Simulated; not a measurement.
# Real and imaginary parts of ε for BN

BN (space group P6₃mc, No. 186); a = 2.536 Å and c = 4.199 Å. The program computed the response with PBE, for independent particles, on a mesh of 21 × 21 × 11 k-points, with Gaussian lines of 0.25 eV full width.

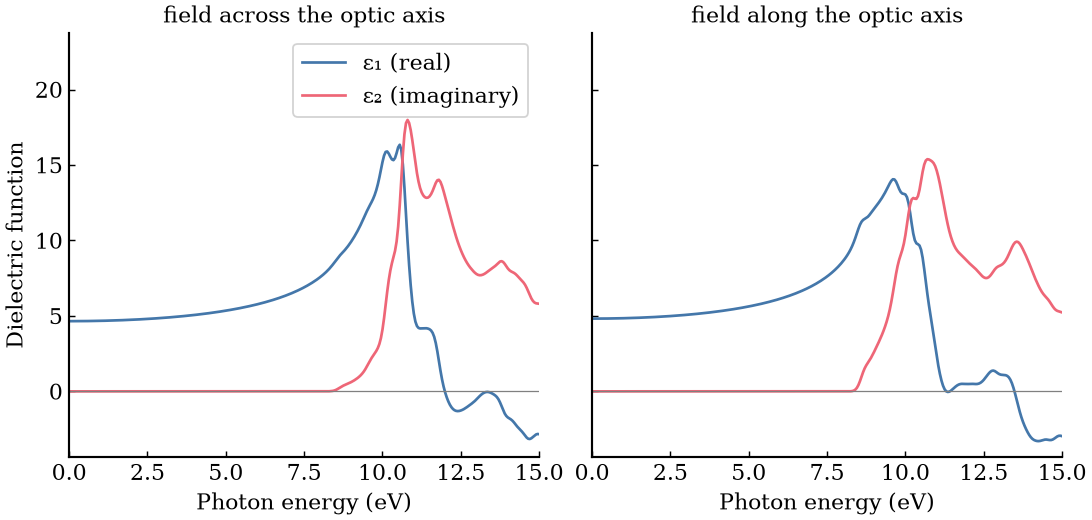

The curve of ε₁ starts from ε∞ = 4.65 with the field across the optic axis, which gives a refractive index of 2.16 for light well below the gap. ε₂ is largest at 10.8 eV, where it reaches 18.0, with a further clear peak at 11.8 eV. ε₁ turns negative at 12.0 eV. With the field along the optic axis, ε₁ starts from 4.82 (an index of 2.20). ε₂ is largest at 10.7 eV, where it reaches 15.4, with a further clear peak at 13.6 eV. The smallest vertical gap on the mesh is 8.36 eV.

Excitons are missing, so measured absorption is stronger near its onset. Local fields are left out too. The smallest gap of all, 5.42 eV on the mesh, is indirect; the weak absorption that sets in there needs phonons and is missing here. PBE as a rule gives too small gaps, so direct absorption probably starts at a higher energy in the real crystal. BN forms this wurtzite structure only under pressure.

The run (SCF and optical response, PBE, BN, 4 atoms, k-mesh 10×10×5, cutoff 420 eV, dense mesh 21×21×11) took 16 s on 4 threads of Arm Neoverse V2, shared host.
